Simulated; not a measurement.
# Bands by layer and vacuum level of the (111) face of fcc Pb (6-atom slab)

How far below the vacuum do the levels of the (111) face of fcc Pb (6-atom slab) lie, and where along the normal do they sit? Spin–orbit coupling is left out of the bands unless a step names it.

Program: an electronic-structure code. Level of theory: DFT, PBEsol, plane-wave PAW, default files, scalar-relativistic. Results are calculated unless marked as measured.

**1. Starting point**

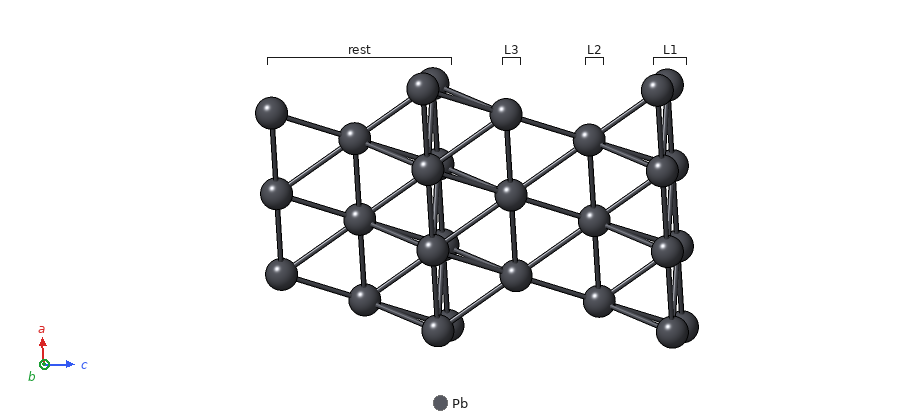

The cell as given, from the side, with the c axis across the page (lead dark grey). 3×1×1 cells are drawn. Some periodic images of atoms are drawn too.

The cell holds 6 atoms: 6 Pb. Its edges and angles: a = 3.500 Å, b = 3.500 Å, c = 28.290 Å, α = 90.0°, β = 90.0°, γ = 60.0°. It derives from Pb. How the cell was made: stoichiometric; both faces alike. Regions: L1, 1 atom (1 Pb); L2, 1 atom (1 Pb); L3, 1 atom (1 Pb); rest, 3 atoms (3 Pb). Vacuum lies along c.

**2. Relaxing the atoms**

Levels and vacuum steps follow bond lengths, so the atoms are relaxed first. 2 atoms are held to stand for the bulk.

The input, input.yaml:

```yaml
crystal:
  lattice:
    - [3.5002068511, 0.0, 0.0]
    - [1.7501034256, 3.0312680516, 0.0]
    - [0.0, 0.0, 28.2895346325]
  atoms:
    - { symbol: Pb, position: [0.0, 0.0, 0.752558673] }
    - { symbol: Pb, position: [0.333333333, 0.333333333, 0.651535204] }
    - { symbol: Pb, position: [0.666666667, 0.666666667, 0.550511735] }
    - { symbol: Pb, position: [0.0, 0.0, 0.449488265] }
    - { symbol: Pb, position: [0.333333333, 0.333333333, 0.348464796] }
    - { symbol: Pb, position: [0.666666667, 0.666666667, 0.247441327] }
kpoints:
  mp_grid: { grid: [12, 12, 1] }
scf:
  occupations: { method: fermi_dirac, width: 0.05 }
  n_extra_bands: 8
hamiltonian:
  xc: pbesol
  pseudopotentials: { kind: paw }
output:
  forces: true
  write_potential: true
  volumetric_format: []
relax:
  f_tol: 0.03
  max_steps: 45
  constraints: [{ sites: [2, 3] }]
```

Launch:

```sh
$ dft run input.yaml --threads 4 --pin off --max-ram 10240MiB --backend cpu --events-out ev --progress --plain --runs-dir out
```

Numbers of over 12 decimals in the logs are rounded to 6 here.

What it wrote:

```text
scf.n_extra_bands = 8 over 42 filled bands (N_el = 84.0): the run solves 50 bands
Engine: dft, aarch64-unknown-linux-gnu
Pseudopotentials: kind: paw
Pseudopotential: Pb, paw, valence charge 14, recommended cutoff 420 eV (normal), Pb.paw
Functional definition: PBEsol
  exchange = pbesol_x
  correlation = pbesol_c
Crystal: 6 atoms, lattice volume = 300.154 Å³
Basis set: ecut = 420 eV, 5885 PW (Γ), exchange–correlation on 48×48×384 points (8 copies of the dense FFT grid, shifted against one another)
Bands: 50, of which v1, the nominal top of the filled ones, is band 42 counted from 1 (41 counted from 0)
Symmetry: 12 space group operations
Space group: P-3m1 (ITA 164), of the structure as read, at distance tolerance 6.7e-5 Å
k-points: 19 of 144
Non-local potential: Pb, projectors of the file, l = 0: 2, l = 1: 2, l = 2: 2, l = 3: 2
PAW form: soft (Blöchl's): semilocal exchange-correlation on the pseudo side does not see the compensation charge
PAW frozen core: Pb, regenerated for the run's functional, and the local potential with it (the file was generated under x = pbe(κ = 0.804, μ = 0.219515), c = pbe(β = 0.066725))
PAW one-centre angular grid: Pb, 590 points (default); XC on 64 Gauss nodes
Initial density: superposition of atomic densities (neutral atoms: chi_scale 0, normalization atom), corrected by the library's trained network
Initial wavefunctions: pseudopotential atomic-orbital guess
Functional: x = pbesol(κ = 0.804, μ = 0.123457), c = pbesol(β = 0.046)
SCF iter   1: F=—  HF=-70529.155934 eV  |F-HF|=—  |Δ(HF+E_count)|=         —  Δρ=1.94e-3  dr2=1.51e-1  ethr=1.77e-3  ⟨swp⟩=8.1  Hψ=3922  notcnv=0  defer=2
preconditioner: auto → LDOS  [metal: Δε(μ)=0.021 eV  Ē_g=15.701 eV  σ=0.050 eV  W_gap=0.10  n_scr=60 (ndim 8)  ℏωp=19.6 eV  f_vac=0.361  D(μ)=3.39/eV (n_scr^D=12)  β→1.0]
SCF iter   2: F=—  HF=-70529.150343 eV  |F-HF|=—  |Δ(HF+E_count)|=   5.59e-3  Δρ=9.96e-4  dr2=4.74e-3  ethr=1.79e-4  ⟨swp⟩=3.3  Hψ=1794  notcnv=0  defer=28
SCF iter   3: F=—  HF=-70529.149448 eV  |F-HF|=—  |Δ(HF+E_count)|=   8.95e-4  Δρ=3.87e-4  dr2=2.30e-3  ethr=5.64e-6  ⟨swp⟩=2.0  Hψ=1763  notcnv=0  defer=24
SCF iter   4: F=—  HF=-70529.149233 eV  |F-HF|=—  |Δ(HF+E_count)|=   2.14e-4  Δρ=1.04e-4  dr2=2.06e-4  ethr=2.74e-6  ⟨swp⟩=2.2  Hψ=1534  notcnv=0  defer=24
iter 5 did not close the SCF: its close was put off for the readings that it lacked (scf_convergence_deferred on its scf_iter line)
SCF iter   5: F=-70529.149211 eV  HF=-70529.149219 eV  |F-HF|=7.44e-6  |Δ(HF+E_count)|=   1.49e-5  Δρ=1.54e-5  dr2=8.67e-6  ethr=2.46e-7  ⟨swp⟩=1.4  Hψ=1085  notcnv=0  defer=24
SCF iter   6: F=-70529.149218 eV  HF=-70529.149218 eV  |F-HF|=1.58e-7  |Δ(HF+E_count)|=   1.48e-7  Δρ=4.66e-6  dr2=2.78e-7  ethr=1.03e-8  ⟨swp⟩=9.9  Hψ=8435  notcnv=0
SCF 1 converged in 6 iterations: F = -70529.149218 eV  dr2 = 2.78e-7
  greatest PAW one-centre occupation: 0.979 electrons in one spin orbital (limit 2), on the Pb atom at site 5 (counted from 0), in its partial waves of l = 2
relax step   1: F+E_penalty+E_count = -70529.14921825 eV  Δ(F+E_penalty+E_count) = +0.000e0 eV  max|allowed force component| = 2.670e-1 eV/Å  Δτ_max = 0.0000 Å  (6 SCF iters, dr2 threshold 2.25e-5 eV, accepted)
Initial density: handed on by an earlier stage of this run
Initial wavefunctions: those handed on with the density
iter 1 solved again at ethr=1.58e-5 eV; its pass at ethr=3.10e-3 eV (dr2=1.32e-2 eV) is discarded
SCF iter   1: F=—  HF=-70529.183601 eV  |F-HF|=—  |Δ(HF+E_count)|=         —  Δρ=8.95e-4  dr2=1.40e-2  ethr=1.58e-5  ⟨swp⟩=2.0  Hψ=3271  notcnv=0  defer=25
preconditioner: auto → LDOS  [metal: Δε(μ)=0.024 eV  Ē_g=15.749 eV  σ=0.050 eV  W_gap=0.12  n_scr=60 (ndim 8)  ℏωp=19.6 eV  f_vac=0.367  D(μ)=3.33/eV (n_scr^D=12)  β→1.0]
SCF iter   2: F=—  HF=-70529.182242 eV  |F-HF|=—  |Δ(HF+E_count)|=   1.36e-3  Δρ=2.33e-4  dr2=2.41e-4  ethr=1.58e-5  ⟨swp⟩=2.0  Hψ=1029  notcnv=0  defer=25
SCF iter   3: F=—  HF=-70529.182415 eV  |F-HF|=—  |Δ(HF+E_count)|=   1.73e-4  Δρ=1.60e-4  dr2=1.62e-4  ethr=2.87e-7  ⟨swp⟩=2.0  Hψ=1754  notcnv=0  defer=27
SCF iter   4: F=—  HF=-70529.182381 eV  |F-HF|=—  |Δ(HF+E_count)|=   3.42e-5  Δρ=3.46e-5  dr2=5.14e-6  ethr=1.93e-7  ⟨swp⟩=2.0  Hψ=1709  notcnv=0  defer=27
SCF iter   5: F=-70529.182381 eV  HF=-70529.182382 eV  |F-HF|=7.62e-8  |Δ(HF+E_count)|=   9.42e-7  Δρ=7.53e-6  dr2=2.14e-7  ethr=5.30e-9  ⟨swp⟩=11.3  Hψ=8785  notcnv=0
SCF 2 converged in 5 iterations: F = -70529.182381 eV  dr2 = 2.14e-7
  Residual-converged pass: ⟨swp⟩=1.0  Hψ=1026  notcnv=0  max |occ|·‖R‖ = 7.0e-9 eV (tolerance 1.0e-8 eV)  dr2=2.14e-7  dr2_onsite=2.44e-8  max |Δocc| = 3.4e-11
  greatest PAW one-centre occupation: 0.978 electrons in one spin orbital (limit 2), on the Pb atom at site 5 (counted from 0), in its partial waves of l = 2
relax step   2: F+E_penalty+E_count = -70529.18238146 eV  Δ(F+E_penalty+E_count) = -3.316e-2 eV  max|allowed force component| = 2.794e-2 eV/Å  Δτ_max = 0.0835 Å  (5 SCF iters, dr2 threshold 4.45e-6 eV, accepted)
iter 1 solved again at ethr=2.54e-10 eV; its pass at ethr=3.10e-3 eV (dr2=2.13e-7 eV) is discarded
SCF iter   1: F=—  HF=-70529.182394 eV  |F-HF|=—  |Δ(HF+E_count)|=         —  Δρ=7.54e-6  dr2=2.14e-7  ethr=2.54e-10  ⟨swp⟩=1.0  Hψ=2375  notcnv=0  defer=27
preconditioner: auto → LDOS  [metal: Δε(μ)=0.027 eV  Ē_g=15.744 eV  σ=0.050 eV  W_gap=0.13  n_scr=60 (ndim 8)  ℏωp=19.6 eV  f_vac=0.367  D(μ)=3.31/eV (n_scr^D=12)  β→1.0]
SCF iter   2: F=-70529.182382 eV  HF=-70529.182382 eV  |F-HF|=6.04e-8  |Δ(HF+E_count)|=   1.23e-5  Δρ=4.89e-6  dr2=7.75e-8  ethr=1.19e-10  ⟨swp⟩=8.1  Hψ=7740  notcnv=0
SCF 3 converged in 2 iterations: F = -70529.182382 eV  dr2 = 7.75e-8
relax step   3: F+E_penalty+E_count = -70529.18238150 eV  Δ(F+E_penalty+E_count) = -4.497e-8 eV  max|allowed force component| = 2.795e-2 eV/Å  Δτ_max = 0.0000 Å  (2 SCF iters, accepted)
NSCF: frozen V_eff on 19 k-points
the band table was solved once a step of the walk had ended and its energy, with any forces and stress, was formed, with the checks that follow a solve (4383 applications of the Hamiltonian). They found nothing against the state; the energy, forces and stress were not computed again (output.eigenvalues in the input reference)
WARN: The output density's exchange-correlation potential varies sharply where the density is thin. Do not read a vacuum level from v_tot or v_xc, or from such a field of the output density. On a cell that repeats whose density bears no net charge and no dipole along the vacuum's axis use v_es (v_loc + v_h of the components); under efield.dipole_correction with no amplitude use v_es + v_field, which holds any externa [...]
SCF converged after 2 iterations
Free energy (F): -70529.182382 eV
Harris-Foulkes:  -70529.182382 eV  (|F-HF|=6.04e-8)
Internal energy: -70529.155378 eV  (E = F + TS)
E sigma→0 (E₀):  -70529.168880 eV
Entropy (-TS):   -0.027004 eV (-4.501 meV/atom)
Fermi energy:    5.003599 eV
--- Per-component energies (eV) ---
  E_band       = -714.039698
  E_kinetic    = 1733.697469
  E_local      = -52315.835154  (includes V_loc(G=0)·N_el)
  E_nonlocal   = 2109.601102
  E_hartree    = 25282.789265
  E_xc         = -1313.675953
  E_vxc        = -795.871508  (∫ρ·V_xc dr)
  E_paw        = -61533.152191  (= ΣΔE_a)
  E_vpaw       = -2011.210336  (= ΣTr[D̂ρ^β])
  E_aug_tail   = 0.000286  (compensation charges beyond the density's cutoff)
  E_ewald      = 15507.047098
  E_core_change = 0.372700  (= ΣΔE_core)
  E_smearing   = -0.027004  (= −TS)
  E_closure    = 0.000000  (closes the sum)
  Σ components = -70529.182382   (vs F -70529.182382, Δ=0.00e0)
--- Forces (eV/Å), atoms counted from 1 ---
  atom   1  Pb    -0.00000000     0.00000000    -0.02258032
  atom   2  Pb     0.00000000    -0.00000000     0.02794707
  atom   3  Pb    -0.00000000     0.00000000     0.02316420
  atom   4  Pb     0.00000000     0.00000000    -0.02316420
  atom   5  Pb    -0.00000000     0.00000000    -0.02794707
  atom   6  Pb     0.00000000    -0.00000000     0.02258032
  max |Σ_I F_I| component: 1.16e-17 eV/Å
--- Band table (eV; the first three rows and the last of 19) ---
  k-point 0: bands = [... 38 lower, 4.1297, 6.0978, 7.7560, 8.8246, 8.9508, 10.6623, 10.6623, 10.6645, ... 4 higher]
  k-point 1: bands = [... 38 lower, 4.2275, 6.1620, 7.8147, 8.8947, 9.0110, 9.3324, 9.5775, 9.9917, ... 4 higher]
  k-point 2: bands = [... 38 lower, 4.4790, 6.1690, 7.1525, 7.3785, 7.6151, 8.3117, 8.4766, 9.1232, ... 4 higher]
  k-point 18: bands = [... 38 lower, 2.5451, 2.9655, 2.9655, 3.1592, 3.8201, 3.9411, 3.9411, 4.6999, ... 4 higher]
--- Relaxed structure (3 steps of the walk, 3 accepted, 0 SCFs on fresh bases) ---
  F+E_penalty+E_count = -70529.18238150 eV   max|allowed force component| = 2.795e-2 eV/Å
  atoms:
    - { symbol: Pb, position: [-6.461443645414232e-19, 0, 0.749608] }
    - { symbol: Pb, position: [0.333333, 0.333333, 0.652917] }
    - { symbol: Pb, position: [0.666667, 0.666667, 0.550512] }
    - { symbol: Pb, position: [0.0, 0.0, 0.449488] }
    - { symbol: Pb, position: [0.333333, 0.333333, 0.347083] }
    - { symbol: Pb, position: [0.666667, 0.666667, 0.250392] }
```

Elapsed: 11 s, on 4 threads of Arm Neoverse V1, shared host; peak memory 0.8 GiB.

Step by step:

| step | energy less that of the first step (eV) | largest force component (eV/Å) |
| --- | --- | --- |
| 1 | 0.0000 | 0.2670 |
| 2 | -0.0332 | 0.0279 |
| 3 | -0.0332 | 0.0279 |

The run keeps the 12 symmetry operations that it works with, so distortions that break them were not tested.

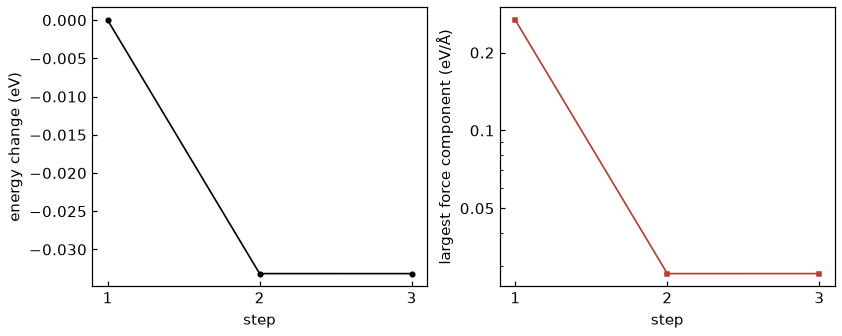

Energy and largest force along the relaxation.

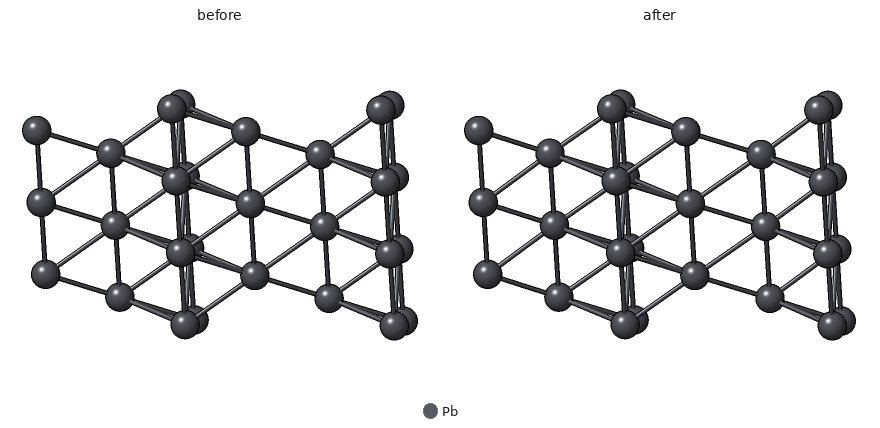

Before and after, at one scale.

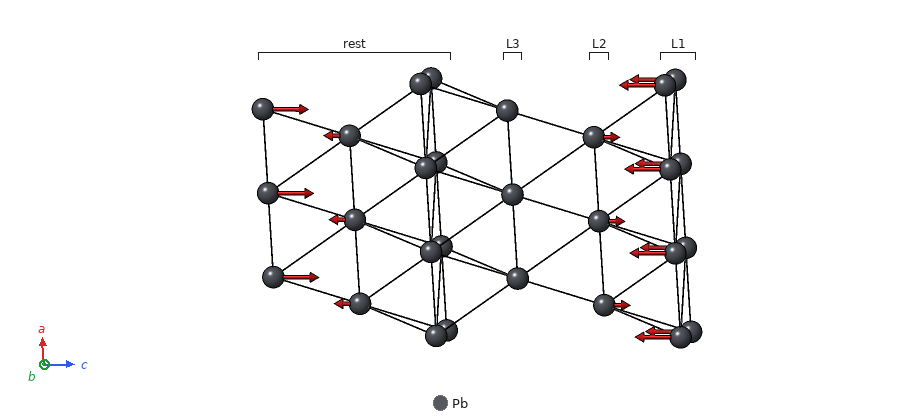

Displacements in the relaxation, exaggerated; the longest in the cell stands for 0.08 Å. 3×1×1 cells are drawn. Some periodic images of atoms are drawn too.

The atoms that moved most (Å):

| atom | dx | dy | dz | length |
| --- | --- | --- | --- | --- |
| Pb6 | 0.000 | 0.000 | 0.083 | 0.083 |
| Pb1 | 0.000 | 0.000 | -0.083 | 0.083 |
| Pb2 | 0.000 | 0.000 | 0.039 | 0.039 |
| Pb5 | 0.000 | 0.000 | -0.039 | 0.039 |

The relaxed structure:

```xyz
6
Lattice="3.5002 0.0000 0.0000 1.7501 3.0313 0.0000 0.0000 0.0000 28.2895" Properties=species:S:1:pos:R:3
Pb    0.0000    0.0000   21.2061
Pb    1.7501    1.0104   18.4707
Pb    3.5002    2.0208   15.5737
Pb    0.0000    0.0000   12.7158
Pb    1.7501    1.0104    9.8188
Pb    3.5002    2.0208    7.0835
```

This step gave:

| Property | Result |
| --- | --- |
| free energy | -70529.1824 eV |
| energy at zero smearing | -70529.1689 eV |
| smearing term TS | 0.02700 eV |
| Fermi energy | 5.004 eV |
| symmetry operations | 12 |
| work function, upper face | 3.905 eV |
| work function, lower face | 3.905 eV |

The relaxation ends 5.5 meV an atom lower, with a largest force component of 0.028 eV/Å on the free atoms.

[end of part 1 of 2]

[Logs are printed without paths, hosts, clocks, repeated set-up lines and the standing remarks that a program may print on its own settings, such as how far it seeks lower states.]

[Hosts, paths, dates, database ids (printed as entryN), source tags and the programs' standing remarks are cut or masked in the printed files.]

[Maps of the electrostatic potential energy from the program leave out the sawtooth potential of an applied field or a dipole correction, so their vacuum need not be flat; work functions include it.]
